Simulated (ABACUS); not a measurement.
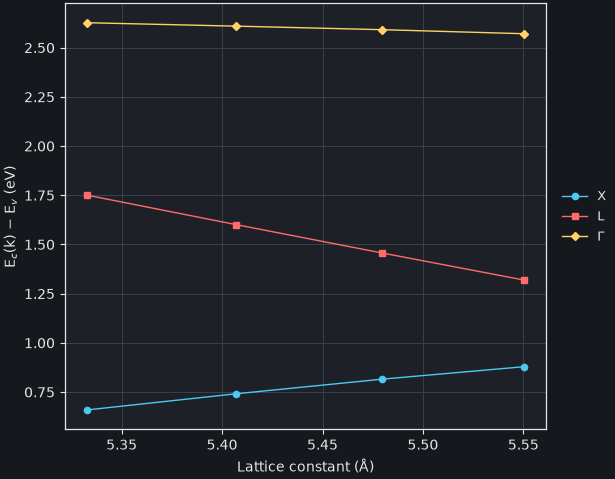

Lowest conduction level at each named k point, counted from the valence-band top at Γ.

System: diamond-type Si, space group Fd-3m, 2 atoms in the primitive cell. The cell is scaled uniformly. Method: BP86, GBRV ultrasoft 1.5 PBE, no spin polarisation, no spin-orbit coupling, 6×6×6 k mesh, 544 eV cutoff, Fermi-Dirac smearing of 0.05 eV (ABACUS 3.10.1).

Q: How does each level move from a = 5.333 Å to a = 5.550 Å?

A: X rises by 0.22 eV, L falls by 0.43 eV and Γ falls by 0.06 eV.

Q: What are the deformation potentials dE/d ln V?

A: Straight lines against ln V have slopes of +1.8 eV at X, −3.6 eV at L and −0.5 eV at Γ.

Q: Which of these conduction levels is lowest, and does that change?

A: The lowest is the one at X, over the whole range, so among these points the gap stays indirect.

The values:
| cell | X (eV) | L (eV) | Γ (eV) |
| --- | --- | --- | --- |
| a = 5.333 Å | 0.66 | 1.75 | 2.63 |
| a = 5.407 Å | 0.74 | 1.60 | 2.61 |
| a = 5.480 Å | 0.82 | 1.46 | 2.59 |
| a = 5.550 Å | 0.88 | 1.32 | 2.57 |

The potentials were made for another functional. LDA, GGA and most meta-GGA functionals understate gaps.

Timing: 4 timed runs behind this (BP86 equation of state; inputs of 2 atoms) took 10 to 12 s of wall time each, on 4 MPI ranks of Intel Xeon Platinum 8259CL (Skylake/Cascade Lake). The hosts were shared with other jobs.
